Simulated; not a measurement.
# Ta$_{20}$Ag: geometry relaxation (part 1 of 4)

- system: Ta$_{20}$Ag (slab, 21 atoms in the cell)
- method: DFT PBE, scalar-relativistic, plane waves, PAW, spin-polarised

The structure derives from an entry of the Crystallography Open Database. The input holds or restrains some coordinates. Forces given for the steps count only the free coordinates. It belongs to a series of runs on one base structure; here: Ag at a bridge Ta-Ta site, atoms relaxed.

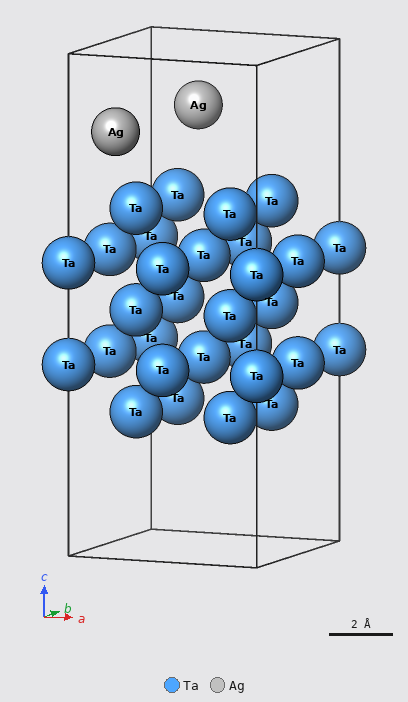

The structure as given in the input (spheres-only view of the cell of the calculation, with the vacuum cut short, seen slightly off an axis). An atom can appear more than once, as a periodic image.

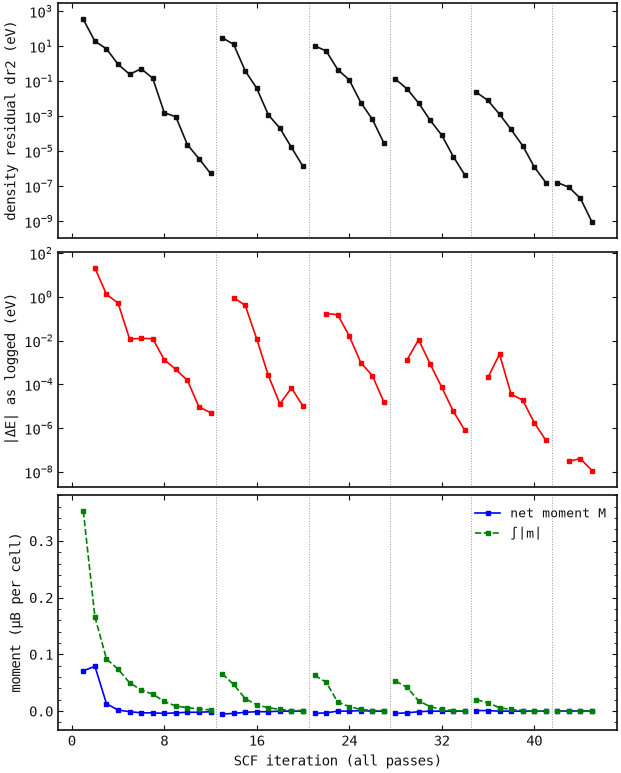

Convergence of the self-consistent field: density residual dr2, size of the energy change and magnetic moment against the SCF iteration. The dotted lines part the SCF passes of the relaxation: geometry steps, rejected trials and re-solves on a re-selected basis. The 6 passes take 4 to 12 iterations each, 45 in all. The net moment stays at 0.0 μB per cell, and ∫|m| falls to zero.

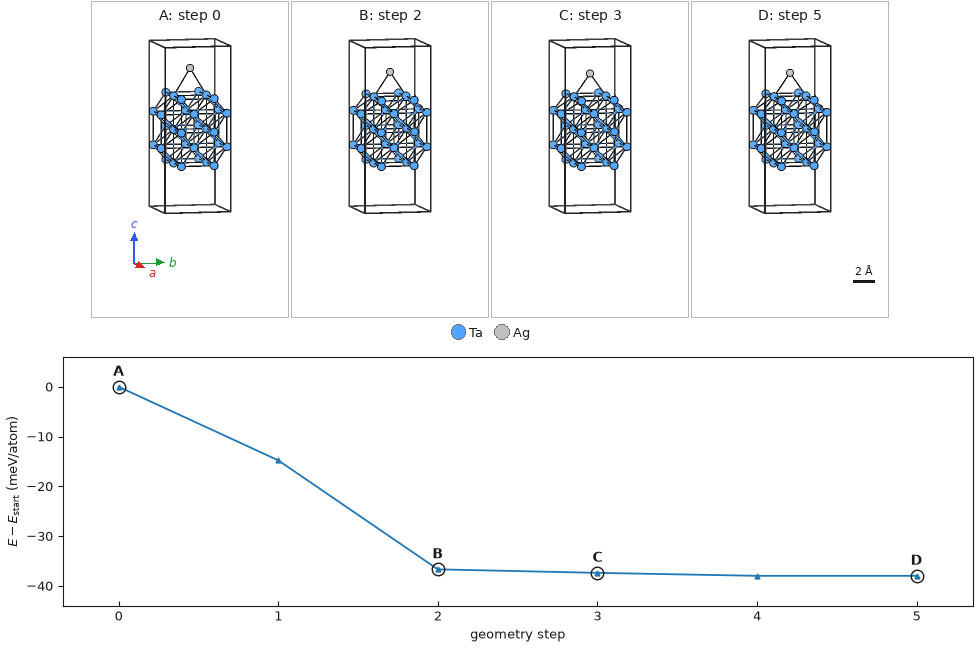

Frames of the restrained relaxation (ball-and-stick view of the cell of the calculation, with the vacuum cut short (origin shifted), seen slightly off an axis) above the curves, on which the letters mark them (the first geometry is step 0 here and step 1 in the log).

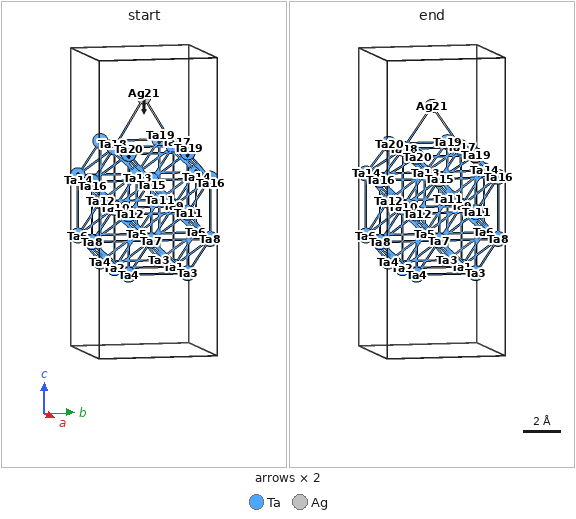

Before (left) and after (right) the restrained relaxation, at one scale (ball-and-stick view of the cell of the calculation, with the vacuum cut short (origin shifted), seen slightly off an axis). The black arrows give the displacements, magnified 2 times. Ag21 moves most: 0.47 Å. By element the largest moves are Ag 0.47 Å, Ta 0.15 Å. The cell stays as it was. Distances before and after: Ta17–Ag21 3.165 → 2.801 Å, Ta11–Ta19 3.303 → 3.113 Å, Ta13–Ta19 2.860 → 2.745 Å, Ta13–Ta17 2.860 → 2.763 Å. Among the angles that change: Ta17–Ag21–Ta18 62.9° → 69.9°. Over 5 geometry steps the energy falls by 38.0 meV per atom. Largest force component: 1.4 eV/Å at the start, 0.019 eV/Å at the end. (Atoms are counted from 1 in the order of the input.)

The input and output of the run follow.

## Input
```yaml
crystal:
  lattice:
    - [6.60512, 0.0, 0.0]
    - [0.0, 6.60512, 0.0]
    - [0.0, 0.0, 27.3051199621]
  atoms:
    - { symbol: Ta, position: [0.25, 0.25, 0.3296085134] }
    - { symbol: Ta, position: [0.25, 0.75, 0.3296085134] }
    - { symbol: Ta, position: [0.75, 0.25, 0.3296085134] }
    - { symbol: Ta, position: [0.75, 0.75, 0.3296085134] }
    - { symbol: Ta, position: [0.0, 0.0, 0.3900836137] }
    - { symbol: Ta, position: [0.0, 0.5, 0.3900836137] }
    - { symbol: Ta, position: [0.5, 0.0, 0.3900836137] }
    - { symbol: Ta, position: [0.5, 0.5, 0.3900836137] }
    - { symbol: Ta, position: [0.25, 0.25, 0.450558723] }
    - { symbol: Ta, position: [0.25, 0.75, 0.450558723] }
    - { symbol: Ta, position: [0.75, 0.25, 0.450558723] }
    - { symbol: Ta, position: [0.75, 0.75, 0.450558723] }
    - { symbol: Ta, position: [0.0, 0.0, 0.5110338323] }
    - { symbol: Ta, position: [0.0, 0.5, 0.5110338323] }
    - { symbol: Ta, position: [0.5, 0.0, 0.5110338323] }
    - { symbol: Ta, position: [0.5, 0.5, 0.5110338323] }
    - { symbol: Ta, position: [0.25, 0.25, 0.5715089325] }
    - { symbol: Ta, position: [0.25, 0.75, 0.5715089325] }
    - { symbol: Ta, position: [0.75, 0.25, 0.5715089325] }
    - { symbol: Ta, position: [0.75, 0.75, 0.5715089325] }
    - { symbol: Ag, position: [0.25, 0.0, 0.6703914866], spin: 1.0 }
basis:
  ecutwfc: 420.0
  fft_grid_basis: typed
kpoints:
  mp_grid: { grid: [4, 4, 1] }
hamiltonian:
  xc: pbe
  pseudopotentials: { kind: paw }
scf:
  occupations: { method: gaussian, width: 0.1 }
output:
  forces: true
  eigenvalues: true
  populations: true
efield:
  axis: 3
  dipole_correction: true
  ramp_width: 0.04
magnetization:
  spin_polarized: true
relax:
  adjacent_minimum: "off"
  f_tol: 0.04
  max_steps: 40
  constraints: [{ sites: [0, 1, 2, 3, 4, 5, 6, 7] }]
```

Command:
```bash
dft run input.yaml --threads 4 --pin off --max-ram 8847MiB --backend cpu --events-out ev --progress --plain --runs-dir out
```

## Output
```
Engine: dft, x86_64-unknown-linux-gnu
Pseudopotentials: kind: paw
Pseudopotential: Ta, paw, valence charge 13, recommended cutoff 420 eV (normal), Ta.paw
Pseudopotential: Ag, paw, valence charge 19, recommended cutoff 420 eV (normal), Ag.paw
Functional definition: PBE
  parameter kappa = 0.804
  parameter beta = 0.06672455060314922
  exchange = pbe_x(kappa = kappa, mu = beta*pi^2/3)
  correlation = pbe_c(beta = beta)
Crystal: 21 atoms, lattice volume = 1191.257 Å³
Basis set: ecut = 420 eV, 23283 PW (Γ), exchange–correlation on 90×90×384 points (8 copies of the dense FFT grid, shifted against one another)
Bands: 168, of which v1, the nominal top of the filled ones, is band 140 counted from 1 (139 counted from 0)
Symmetry: 4 space group operations
k-points: 9 of 16
Non-local potential: Ta, projectors of the file, l = 0: 3, l = 1: 2, l = 2: 2, l = 3: 1
Non-local potential: Ag, projectors of the file, l = 0: 3, l = 1: 2, l = 2: 2, l = 3: 1
PAW form: soft (Blöchl's): semilocal exchange-correlation on the pseudo side does not see the compensation charge
PAW one-centre angular grid: Ta, 590 points (default); XC on 64 Gauss nodes
PAW one-centre angular grid: Ag, 590 points (default); XC on 64 Gauss nodes
Initial density: superposition of atomic densities (neutral atoms: chi_scale 0, normalization atom)
Starting moments: Σ|m| = 1 μB on 1 of 21 sites
Initial wavefunctions: pseudopotential atomic-orbital guess
Functional: x = pbe(κ = 0.804, μ = 0.2195149727645171), c = pbe(β = 0.06672455060314922)
SCF iter   1: F=—  HF=-206243.152541 eV  |F-HF|=—  |Δ(HF+E_count)|=         —  Δρ=2.56e-2 (↑2.56e-2 ↓2.20e-2)  dr2=3.34e2  dr2_m=5.08e-1  M=0.071 μB ∫|m|=0.352 μB  β_m=0.30  ethr=3.10e-3  p=-0.000 e·Å  D=-2.63e-7 V/Å  ΔV_dip=0.00 eV  dr2_dipole=3.63e0  V_vac-E_F(+/−)=7.04/7.04 eV  ⟨swp⟩=10.1  Hψ=15592  notcnv=0  defer=2
efield: sawtooth ramp at fractional position 0.9800 (placed from the atoms, in the widest stretch of the axis that holds none; the zero of the levels goes with the place), width 0.0400; the density the first Hamiltonian is built on has a dipole p = -0.000 e·Å; the dipole correction subtracts the counter field D = -2.63e-7 V/Å, which shifts the + side's vacuum level by +0.00 eV against the − side's; the planar-averaged density in the ramp window peaks in size at 1.9e-6 e/Å³
preconditioner: auto → LDOS  [metal: Δε(μ)=0.021 eV  Ē_g=4.220 eV  σ=0.100 eV  W_gap=0.12  n_scr=206 (ndim 8)  ℏωp=11.3 eV  f_vac=0.577  D(μ)=10.23/eV (n_scr^D=38)]
spin=Collinear: LDOS preconditioning applied to the charge; magnetization (m = ρ↑ − ρ↓) channel mixes plain (no charge-response kernel on spin).
SCF iter   2: F=—  HF=-206222.062587 eV  |F-HF|=—  |Δ(HF+E_count)|=    2.11e1  Δρ=1.55e-2 (↑1.55e-2 ↓1.01e-2)  dr2=1.90e1  dr2_m=3.52e-1  M=0.079 μB ∫|m|=0.166 μB  β_m=0.30  ethr=3.10e-3  p=-0.272 e·Å  D=-4.13e-2 V/Å  ΔV_dip=1.13 eV  dr2_dipole=6.18e0  V_vac-E_F(+/−)=4.66/3.53 eV  ⟨swp⟩=4.9  Hψ=6504  notcnv=0  defer=334  κ⁻¹=1.0e0(r=1)
SCF iter   3: F=—  HF=-206220.771845 eV  |F-HF|=—  |Δ(HF+E_count)|=    1.29e0  Δρ=9.25e-3 (↑9.25e-3 ↓7.39e-3)  dr2=7.02e0  dr2_m=2.15e-1  M=0.013 μB ∫|m|=0.092 μB  β_m=0.30  ethr=3.10e-3  p=-0.197 e·Å  D=-2.99e-2 V/Å  ΔV_dip=0.82 eV  dr2_dipole=2.66e0  V_vac-E_F(+/−)=4.41/3.59 eV  ⟨swp⟩=4.0  Hψ=4430  notcnv=0  defer=270  κ⁻¹=1.4e-2(r=2)
SCF iter   4: F=—  HF=-206220.248127 eV  |F-HF|=—  |Δ(HF+E_count)|=   5.24e-1  Δρ=4.26e-3 (↑4.26e-3 ↓4.12e-3)  dr2=9.20e-1  dr2_m=1.18e-1  M=0.002 μB ∫|m|=0.074 μB  β_m=0.30  ethr=2.52e-3  p=-0.043 e·Å  D=-6.60e-3 V/Å  ΔV_dip=0.18 eV  dr2_dipole=2.33e-1  V_vac-E_F(+/−)=4.07/3.89 eV  ⟨swp⟩=3.6  Hψ=3890  notcnv=0  defer=264  κ⁻¹=1.3e-3(r=3)
SCF iter   5: F=—  HF=-206220.260075 eV  |F-HF|=—  |Δ(HF+E_count)|=   1.19e-2  Δρ=2.86e-3 (↑2.83e-3 ↓2.86e-3)  dr2=2.47e-1  dr2_m=6.30e-2  M=-0.001 μB ∫|m|=0.050 μB  β_m=0.30  ethr=3.30e-4  p=0.011 e·Å  D=1.61e-3 V/Å  ΔV_dip=-0.04 eV  dr2_dipole=3.01e-2  V_vac-E_F(+/−)=3.82/3.87 eV  ⟨swp⟩=3.4  Hψ=4123  notcnv=0  defer=254  κ⁻¹=1.1e-4(r=4)
SCF iter   6: F=—  HF=-206220.272797 eV  |F-HF|=—  |Δ(HF+E_count)|=   1.27e-2  Δρ=2.12e-3 (↑1.88e-3 ↓2.12e-3)  dr2=5.11e-1  dr2_m=3.32e-2  M=-0.003 μB ∫|m|=0.037 μB  β_m=0.30  ethr=8.85e-5  p=0.056 e·Å  D=8.58e-3 V/Å  ΔV_dip=-0.23 eV  dr2_dipole=2.06e-2  V_vac-E_F(+/−)=3.86/4.09 eV  ⟨swp⟩=3.3  Hψ=4637  notcnv=0  defer=244
Mixer restart at iter 6: flushing history
spin-set hold released at iteration 6 (site moments contracting): the magnetisation degrees of freedom join the quasi-Newton model from the next iteration; the mixer history was flushed
SCF iter   7: F=—  HF=-206220.260606 eV  |F-HF|=—  |Δ(HF+E_count)|=   1.22e-2  Δρ=1.37e-3 (↑1.37e-3 ↓1.37e-3)  dr2=1.46e-1  dr2_m=1.74e-2  M=-0.003 μB ∫|m|=0.030 μB  β_m=0.53  ethr=8.85e-5  p=0.051 e·Å  D=7.71e-3 V/Å  ΔV_dip=-0.21 eV  dr2_dipole=7.17e-3  V_vac-E_F(+/−)=3.84/4.05 eV  ⟨swp⟩=1.6  Hψ=3145  notcnv=0  defer=242
density mixer auto → msr1: a metal under ldos (density of states about μ 2.01 of a free-electron gas's, 206 screened modes)
SCF iter   8: F=—  HF=-206220.259277 eV  |F-HF|=—  |Δ(HF+E_count)|=   1.33e-3  Δρ=4.66e-4 (↑2.14e-4 ↓4.66e-4)  dr2=1.58e-3  dr2_m=1.16e-3  M=-0.004 μB ∫|m|=0.017 μB  β_m=0.59  ethr=5.22e-5  p=0.033 e·Å  D=5.06e-3 V/Å  ΔV_dip=-0.14 eV  dr2_dipole=2.99e-4  V_vac-E_F(+/−)=3.86/4.00 eV  ⟨swp⟩=2.1  Hψ=3336  notcnv=0  defer=242
SCF iter   9: F=—  HF=-206220.259757 eV  |F-HF|=—  |Δ(HF+E_count)|=   4.80e-4  Δρ=2.17e-4 (↑2.17e-4 ↓5.42e-5)  dr2=9.19e-4  dr2_m=9.39e-5  M=-0.003 μB ∫|m|=0.009 μB  β_m=0.53  ethr=5.66e-7  p=0.031 e·Å  D=4.69e-3 V/Å  ΔV_dip=-0.13 eV  dr2_dipole=1.67e-5  V_vac-E_F(+/−)=3.85/3.98 eV  ⟨swp⟩=3.1  Hψ=6425  notcnv=0  defer=242
SCF iter  10: F=—  HF=-206220.259605 eV  |F-HF|=—  |Δ(HF+E_count)|=   1.52e-4  Δρ=2.27e-5 (↑1.79e-5 ↓2.27e-5)  dr2=2.34e-5  dr2_m=1.27e-6  M=-0.002 μB ∫|m|=0.006 μB  β_m=0.57  ethr=3.29e-7  p=0.028 e·Å  D=4.32e-3 V/Å  ΔV_dip=-0.12 eV  dr2_dipole=8.53e-7  V_vac-E_F(+/−)=3.86/3.98 eV  ⟨swp⟩=3.0  Hψ=5231  notcnv=0  defer=242
SCF iter  11: F=—  HF=-206220.259614 eV  |F-HF|=—  |Δ(HF+E_count)|=   9.33e-6  Δρ=9.57e-6 (↑9.37e-6 ↓9.57e-6)  dr2=3.76e-6  dr2_m=3.39e-7  M=-0.002 μB ∫|m|=0.004 μB  β_m=0.72  ethr=8.38e-9  p=0.028 e·Å  D=4.25e-3 V/Å  ΔV_dip=-0.12 eV  dr2_dipole=4.13e-7  V_vac-E_F(+/−)=3.86/3.97 eV  ⟨swp⟩=27.4  Hψ=17109  notcnv=0
SCF iter  12: F=-206220.259619 eV  HF=-206220.259619 eV  |F-HF|=6.62e-8  |Δ(HF+E_count)|=   5.04e-6  Δρ=3.35e-6 (↑2.66e-6 ↓3.35e-6)  dr2=5.31e-7  dr2_m=4.74e-8  M=-0.001 μB ∫|m|=0.002 μB  ethr=1.35e-9  p=0.028 e·Å  D=4.20e-3 V/Å  ΔV_dip=-0.11 eV  dr2_dipole=1.20e-7  V_vac-E_F(+/−)=3.86/3.97 eV  ⟨swp⟩=5.7  Hψ=8075  notcnv=0
the search or the solves at the SCF's close seem to have found levels that the self-consistency loop had missed (the run counts 1). By its estimate they hold under 1e-12 electrons; where the run keeps them, the occupations were computed again with them
WARN: the starting moments were not kept: the SCF closed with an absolute magnetisation of 1.8e-3 μB, where they sum to 1 μB in size (1 site). That is at most 0.1 of that sum. Measured as dr2_m measures the in/out step, that magnetisation stands 4.6e-8 eV from none, at or under the dr2_threshold of 4.0e-5 eV: it is no larger than a step whose dr2_m would equal this threshold. The system may hold no moment; this SCF shows only that its start led to no more than that. To try another start: raise the starting moments (crystal.atoms[].spin, magnetization.per_species, magnetization.initial_magnetization, or on a non-collinear deck that types none of these the spinor_matrix: blocks that start its atoms; where the total moment is fixed, keep their sum and leave initial_magnetization as it is; typed ones take the place of any that the run laid by itself, positive ones on a crystal's lanthanoids without a Hubbard term where scf.initial_density.shell_occupations: [] is typed) or, if the notice of its spin-set hold's release reads "site moments contracting" or "site moments show no strong build", lengthen the hold (scf.mixing.spin_hold: { on: { confirm: 4 } }). Each may lead to a state that holds a moment. A second SCF, from the converged charge density, with the starting moments and any scf.initial_density.shell_occupations laid on it anew, would have followed, and was not run: the deck does not ask for one (magnetization.retry_lost_moments is false, the default). To let it run, set magnetization.retry_lost_moments: true and run the deck again, where that key's refused combinations let it; where memory then withholds it, that run's warning says so.
SCF 1 converged in 12 iterations: F = -206220.259619 eV  dr2 = 5.31e-7
  greatest PAW one-centre occupation: 1.000 electrons in one spin orbital (limit 2), on the Ag atom at site 20 (counted from 0), in its partial waves of l = 0
relax step   1: F+E_penalty+E_count = -206220.25961915 eV  Δ(F+E_penalty+E_count) = +0.000e0 eV  max|allowed force component| = 1.368e0 eV/Å  Δτ_max = 0.0000 Å  (12 SCF iters, dr2 threshold 4.00e-5 eV, accepted)
Initial density: handed on by an earlier stage of this run
Starting moments: Σ|m| = 1 μB on 1 of 21 sites; this step starts from the density that it was given
Initial wavefunctions: those handed on with the density
```

Run time: the PBE relaxation behind this (21 atoms in its input) took 7.1 min of wall time on 4 threads of Intel Xeon Platinum 8375C (Ice Lake), with a peak memory of 5.1 GiB. The host was shared with other jobs. The program was a development build.
